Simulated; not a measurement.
Geometry relaxation, with input and output: LiC6

System: LiC6 (7 atoms in the cell).
Method: DFT PBEsol, scalar-relativistic, plane waves, PAW, no spin polarisation.

The structure derives from a Materials Project entry. It belongs to a series of runs on one base structure; here: the database's cell, atoms relaxed. Figures and captions count atoms from 1; the log counts them from 0 in places.

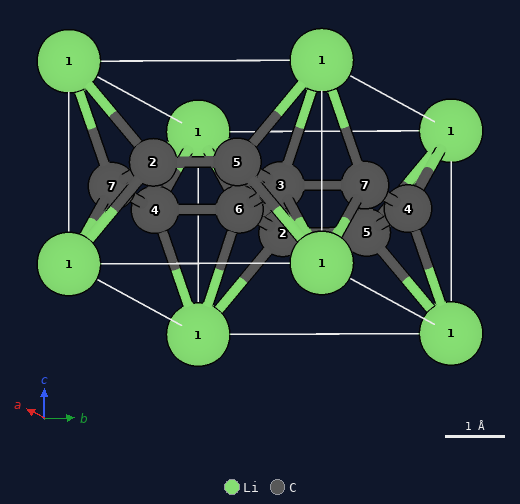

Fig. 1: The input geometry (ball-and-stick view of the cell of the calculation, seen at an oblique angle; atoms are numbered from 1 in the order of the input). An atom can appear more than once, as a periodic image.

**Input file**
```yaml
crystal:
  lattice:
    - [4.3069321529, 0.0, 0.0]
    - [-2.1534660765, 3.7299126568, 0.0]
    - [0.0, 0.0, 3.6495039]
  atoms:
    - { symbol: Li, position: [0.0, 0.0, 0.0] }
    - { symbol: C, position: [0.0, 0.3336124, 0.5] }
    - { symbol: C, position: [0.6663876, 0.6663876, 0.5] }
    - { symbol: C, position: [0.3336124, 0.0, 0.5] }
    - { symbol: C, position: [0.0, 0.6663876, 0.5] }
    - { symbol: C, position: [0.3336124, 0.3336124, 0.5] }
    - { symbol: C, position: [0.6663876, 0.0, 0.5] }
basis:
  ecutwfc: 420
kpoints:
  mp_grid: { grid: [12, 12, 10] }
hamiltonian:
  xc: pbesol
scf:
  occupations: { method: gaussian, width: 0.1 }
output:
  forces: true
  stress: true
  eigenvalues: true
relax:
  adjacent_minimum: "off"
  f_tol: 0.01
  max_steps: 40
```

Machine: 2 threads of Arm Neoverse V2, 24 GiB of memory available, shared host.

Launched with:
```bash
dft run input.yaml --threads 2 --pin off --max-ram 5120MiB --backend cpu --events-out ev --progress --plain --runs-dir out
```

**What the program printed**
```
Warning: output.stress: scf.convergence.dr2_threshold = 1e-7 eV (the SCF's general default) is looser than the 7e-10 eV advised for a printed stress (1e-10 eV for each atom of the cell: 7). What an SCF threshold leaves in a stress goes as its square root, and in the free energy as the threshold itself, and one threshold admits the most on a small cell: of the crystals measured, under no hybrid functional and no lock of the moments, on runs that ended without the residual-converged pass, on stresses that held no estimate of that error, the worst erred by over 100 MPa in a component at 1e-7 eV an atom and by under 5 at 1e-10. Every solve of this run answers to scf.convergence.dr2_threshold, and the tensor of one is reported: a single SCF on the reported geometry and on this run's grids (its basis.xc_grid and basis.ecutrho_ratio typed), with scf.convergence.dr2_threshold at 7e-10 eV or tighter, prints it and tightens no other solve. Else set scf.convergence.dr2_threshold to 7e-10 eV or tighter. The threshold is an SCF's pass mark: one that does not reach it within its budget of iterations ends unconverged, or closes short of it on a stop that the run arms, and scf.convergence.dr2_threshold's page says what that costs each kind of run
Engine: dft, aarch64-unknown-linux-gnu
Pseudopotentials: kind: paw
Pseudopotential: Li, paw, valence charge 3, recommended cutoff 420 eV (normal), Li.paw
Pseudopotential: C, paw, valence charge 4, recommended cutoff 420 eV (normal), C.paw
Functional definition: PBEsol
  exchange = pbesol_x
  correlation = pbesol_c
Crystal: 7 atoms, lattice volume = 58.627 Å³
Basis set: ecut = 420 eV, 1147 PW (Γ), exchange–correlation on 60×60×50 points (8 copies of the dense FFT grid, shifted against one another)
Bands: 21, of which v1, the nominal top of the filled ones, is band 14 counted from 1 (13 counted from 0)
Symmetry: 24 space group operations
Space group: P6/mmm (ITA 191), of the structure as read, at distance tolerance 3.9e-5 Å
k-points: 114 of 1440
Non-local potential: Li, projectors of the file, l = 0: 3, l = 1: 2, l = 2: 1
Non-local potential: C, projectors of the file, l = 0: 2, l = 1: 2, l = 2: 1
PAW form: soft (Blöchl's): semilocal exchange-correlation on the pseudo side does not see the compensation charge
PAW frozen core: C, regenerated for the run's functional, and the local potential with it (the file was generated under x = pbe(κ = 0.804, μ = 0.2195149727645171), c = pbe(β = 0.06672455060314922))
PAW one-centre angular grid: Li, 110 points (default); XC on 64 Gauss nodes
PAW one-centre angular grid: C, 110 points (default); XC on 64 Gauss nodes
Initial density: superposition of atomic densities (neutral atoms: chi_scale 0, normalization atom), corrected by the library's trained network
Initial wavefunctions: pseudopotential atomic-orbital guess
Functional: x = pbesol(κ = 0.804, μ = 0.12345679012345678), c = pbesol(β = 0.046)
SCF iter   1: F=—  HF=-1683.404853 eV  |F-HF|=—  |Δ(HF+E_count)|=         —  Δρ=4.14e-3  dr2=1.06e-2  ethr=1.77e-3  ⟨swp⟩=5.8  Hψ=12305  notcnv=0  defer=47
preconditioner: auto → LDOS  [metal: Δε(μ)=0.004 eV  Ē_g=15.604 eV  σ=0.100 eV  W_gap=0.02  n_scr=8 (ndim 8)  ℏωp=24.2 eV  f_vac=0.019  D(μ)=1.35/eV (n_scr^D=8)  β→1.0]
SCF iter   2: F=—  HF=-1683.402723 eV  |F-HF|=—  |Δ(HF+E_count)|=   2.13e-3  Δρ=1.66e-3  dr2=1.84e-3  ethr=3.93e-5  ⟨swp⟩=2.7  Hψ=4762  notcnv=0  defer=72
SCF iter   3: F=—  HF=-1683.402128 eV  |F-HF|=—  |Δ(HF+E_count)|=   5.96e-4  Δρ=3.98e-4  dr2=1.33e-4  ethr=6.83e-6  ⟨swp⟩=2.0  Hψ=3418  notcnv=0  defer=72
SCF iter   4: F=—  HF=-1683.402095 eV  |F-HF|=—  |Δ(HF+E_count)|=   3.23e-5  Δρ=6.76e-5  dr2=3.01e-6  ethr=4.94e-7  ⟨swp⟩=2.0  Hψ=3272  notcnv=0  defer=72
iter 5 did not close the SCF: its close was put off for the readings that it lacked (scf_convergence_deferred on its scf_iter line)
SCF iter   5: F=-1683.402096 eV  HF=-1683.402096 eV  |F-HF|=2.17e-8  |Δ(HF+E_count)|=   1.05e-6  Δρ=9.34e-6  dr2=7.44e-8  ethr=1.12e-8  ⟨swp⟩=2.1  Hψ=3401  notcnv=0  defer=72
SCF iter   6: F=-1683.402096 eV  HF=-1683.402096 eV  |F-HF|=1.32e-10  |Δ(HF+E_count)|=   4.99e-8  Δρ=1.29e-6  dr2=1.31e-9  ethr=2.76e-10  ⟨swp⟩=7.0  Hψ=10030  notcnv=0
SCF 1 converged in 6 iterations: F = -1683.402096 eV  dr2 = 1.31e-9
  greatest PAW one-centre occupation: 1.000 electrons in one spin orbital (limit 2), on the Li atom at site 0 (counted from 0), in its partial waves of l = 0
relax step   1: F+E_penalty+E_count = -1683.40209634 eV  Δ(F+E_penalty+E_count) = +0.000e0 eV  max|allowed force component| = 2.577e-3 eV/Å  Δτ_max = 0.0000 Å  (6 SCF iters, dr2 threshold 2.50e-6 eV, accepted)
Initial density: handed on by an earlier stage of this run
Initial wavefunctions: those handed on with the density
iter 1 solved again at ethr=4.97e-12 eV; its pass at ethr=3.10e-3 eV (dr2=1.34e-9 eV) is discarded
SCF iter   1: F=—  HF=-1683.402124 eV  |F-HF|=—  |Δ(HF+E_count)|=         —  Δρ=1.45e-6  dr2=1.35e-9  ethr=4.97e-12  ⟨swp⟩=1.0  Hψ=7527  notcnv=0
preconditioner: auto → LDOS  [metal: Δε(μ)=0.001 eV  Ē_g=15.636 eV  σ=0.100 eV  W_gap=0.00  n_scr=8 (ndim 8)  ℏωp=24.2 eV  f_vac=0.025  D(μ)=1.36/eV (n_scr^D=8)  β→1.0]
SCF iter   2: F=-1683.402096 eV  HF=-1683.402096 eV  |F-HF|=1.62e-10  |Δ(HF+E_count)|=   2.77e-5  Δρ=7.40e-7  dr2=1.50e-10  ethr=4.97e-12  ⟨swp⟩=4.4  Hψ=8063  notcnv=0
SCF 2 converged in 2 iterations: F = -1683.402096 eV  dr2 = 1.50e-10
relax step   2: F+E_penalty+E_count = -1683.40209634 eV  Δ(F+E_penalty+E_count) = -2.608e-10 eV  max|allowed force component| = 2.559e-3 eV/Å  Δτ_max = 0.0000 Å  (2 SCF iters, accepted)
```

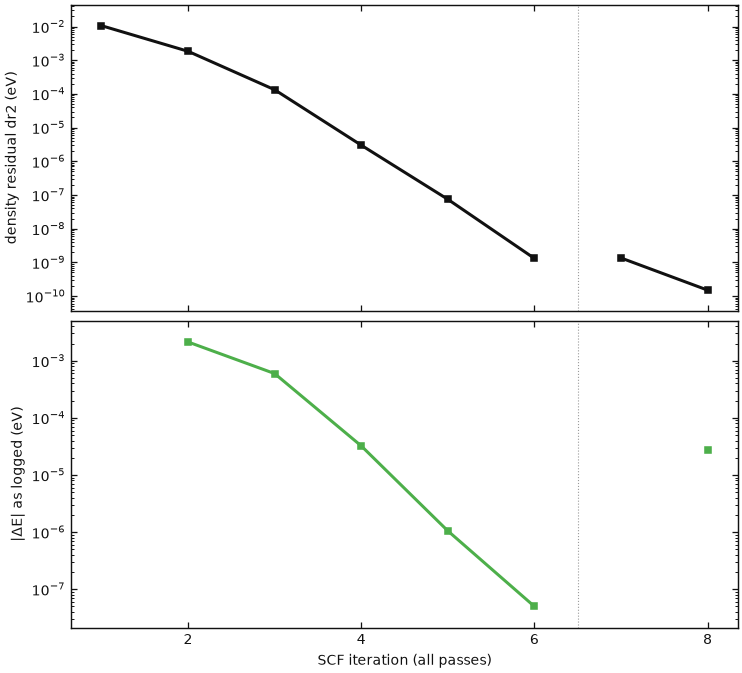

Fig. 2: Convergence of the self-consistent field: density residual dr2 and size of the energy change against the SCF iteration. The dotted lines part the SCF passes of the relaxation: geometry steps, rejected trials and re-solves on a re-selected basis. The passes take 6 and 2 iterations.

```
SCF converged after 2 iterations
Free energy (F): -1683.402096 eV
Harris-Foulkes:  -1683.402096 eV  (|F-HF|=1.62e-10)
Internal energy: -1683.395302 eV  (E = F + TS)
E sigma→0 (E₀):  -1683.398699 eV
Entropy (-TS):   -0.006795 eV (-0.971 meV/atom)
Fermi energy:    8.608201 eV
--- Per-component energies (eV) ---
  E_band       = -114.386812
  E_kinetic    = 571.903104
  E_local      = -1021.345991  (includes V_loc(G=0)·N_el)
  E_nonlocal   = 129.818030
  E_hartree    = 315.256028
  E_xc         = -298.404691
  E_vxc        = -371.747131  (∫ρ·V_xc dr)
  E_paw        = -592.519502  (= ΣΔE_a)
  E_vpaw       = -53.526838  (= ΣTr[D̂ρ^β])
  E_aug_tail   = 0.000052  (compensation charges beyond the density's cutoff)
  E_ewald      = -788.228935
  E_core_change = 0.126603  (= ΣΔE_core)
  E_smearing   = -0.006795  (= −TS)
  E_closure    = 0.000000  (closes the sum)
  Σ components = -1683.402096   (vs F -1683.402096, Δ=0.00e0)
--- Forces (eV/Å), atoms counted from 1 ---
  atom   1  Li     0.00000000     0.00000000     0.00000000
  atom   2  C     -0.00127953     0.00221620     0.00000000
  atom   3  C     -0.00127953    -0.00221620     0.00000000
  atom   4  C      0.00255905     0.00000000     0.00000000
  atom   5  C      0.00127953    -0.00221620     0.00000000
  atom   6  C      0.00127953     0.00221620     0.00000000
  atom   7  C     -0.00255905    -0.00000000     0.00000000
  max |Σ_I F_I| component: 2.27e-17 eV/Å
--- Stress (GPa, compression-positive) ---
        0.646833       0.000000       0.000000
       -0.000000       0.646833       0.000000
        0.000000       0.000000       0.228300
  P = ⅓ Tr σ = 0.5073 GPa (5.073 kbar)
--- Band table (eV; the first three rows and the last of 114) ---
  k-point 0: bands = ["-38.3068", "-12.1767", "-5.4552", "-5.4552", "-5.1460", "-5.1460", "-3.3727", "-3.0939", "-0.0642", "4.3163", "4.3163", "7.2545", "7.2545", "7.6029", "7.6029", "10.0578", "15.0291", "15.0291", "15.8952", "15.8952", "16.5784"]
  k-point 1: bands = ["-38.3066", "-12.1663", "-5.4413", "-5.4413", "-5.1355", "-5.1355", "-3.3783", "-3.0867", "-0.1913", "4.3184", "4.3184", "7.0903", "7.0903", "7.4952", "7.4952", "10.4007", "15.1289", "15.1289", "16.1505", "16.1505", "16.6149"]
  k-point 2: bands = ["-38.3061", "-12.1387", "-5.4045", "-5.4045", "-5.1080", "-5.1080", "-3.3917", "-3.0673", "-0.5046", "4.3241", "4.3241", "6.6994", "6.6994", "7.2287", "7.2287", "11.3485", "15.2541", "15.2541", "16.7160", "16.9729", "16.9729"]
  k-point 113: bands = ["-38.3045", "-9.7477", "-9.3715", "-9.3715", "-2.2668", "-2.2668", "-2.2094", "1.5690", "1.5690", "1.5860", "1.5860", "1.6804", "1.7527", "11.1170", "11.1170", "11.5668", "14.2851", "14.7151", "14.7151", "16.8779", "16.8779"]
--- Relaxed structure (2 steps of the walk, 2 accepted, 0 SCFs on fresh bases) ---
  F+E_penalty+E_count = -1683.40209634 eV   max|allowed force component| = 2.559e-3 eV/Å
  atoms:
    - { symbol: Li, position: [0.0, 0.0, 0.0] }
    - { symbol: C, position: [2.7755575615628914e-17, 0.33361240000000003, 0.5] }
    - { symbol: C, position: [0.6663876, 0.6663876000000001, 0.5] }
    - { symbol: C, position: [0.33361240000000003, 0.0, 0.5] }
    - { symbol: C, position: [5.551115123125783e-17, 0.6663876, 0.5] }
    - { symbol: C, position: [0.3336124, 0.3336123999999999, 0.5] }
    - { symbol: C, position: [0.6663875999999999, 0.0, 0.5] }
```

**Trajectory as extended XYZ (Å, eV, eV/Å), 2 frames, from step=1 to step=2**
```
7
Lattice="4.3069 0.0000 0.0000 -2.1535 3.7299 0.0000 0.0000 0.0000 3.6495" Properties=species:S:1:pos:R:3:forces:R:3 step=1 energy=-1683.40210
Li    0.0000    0.0000    0.0000    0.0000   0.0000   0.0000
C    -0.7184    1.2443    1.8248   -0.0013   0.0022   0.0000
C     1.4350    2.4856    1.8248   -0.0013  -0.0022   0.0000
C     1.4368    0.0000    1.8248    0.0026   0.0000   0.0000
C    -1.4350    2.4856    1.8248    0.0013  -0.0022   0.0000
C     0.7184    1.2443    1.8248    0.0013   0.0022   0.0000
C     2.8701    0.0000    1.8248   -0.0026   0.0000   0.0000
7
Lattice="4.3069 0.0000 0.0000 -2.1535 3.7299 0.0000 0.0000 0.0000 3.6495" Properties=species:S:1:pos:R:3:forces:R:3 step=2 energy=-1683.40210
Li    0.0000    0.0000    0.0000    0.0000   0.0000   0.0000
C    -0.7184    1.2443    1.8248   -0.0013   0.0022   0.0000
C     1.4350    2.4856    1.8248   -0.0013  -0.0022   0.0000
C     1.4368    0.0000    1.8248    0.0026   0.0000   0.0000
C    -1.4350    2.4856    1.8248    0.0013  -0.0022   0.0000
C     0.7184    1.2443    1.8248    0.0013   0.0022   0.0000
C     2.8701    0.0000    1.8248   -0.0026   0.0000   0.0000
```

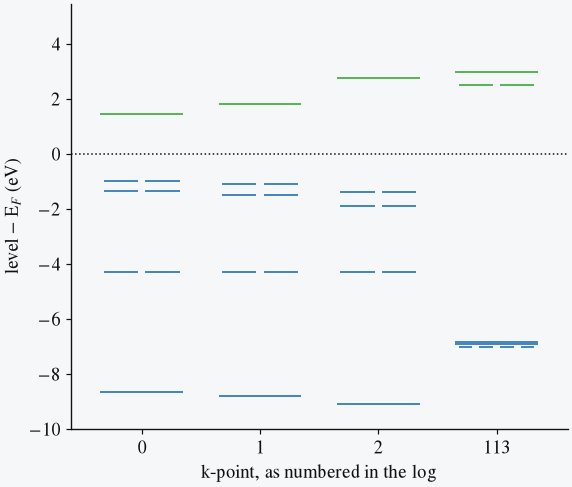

Fig. 3: Kohn–Sham levels near the Fermi level (dotted) at the few k-points that the log prints; levels within 0.02 eV of each other stand side by side. The system is metallic on the full mesh.

**Key numbers**

| quantity | value |
| --- | --- |
| outcome | converged |
| space group (tolerance 0.01 Å) | P6/mmm (191) |
| electrons treated | 27 |
| free energy | −1683.4021 eV |
| Fermi energy | 8.608 eV |
| gap on the k-point mesh | none (metallic) |
| pressure | 0.51 GPa |
| final volume | 58.63 Å³ |
| largest force (length of the vector) at the end | 0.003 eV/Å |
| final cell | a = 4.307 Å, b = 4.307 Å, c = 3.650 Å, α = 90.00°, β = 90.00°, γ = 120.00° |
| wall time | 6.8 s (CPU time 13 s) |
| peak memory | 0.4 GiB |

**Remarks**

Warnings of the run: the SCF threshold is looser than advised for the printed stress.
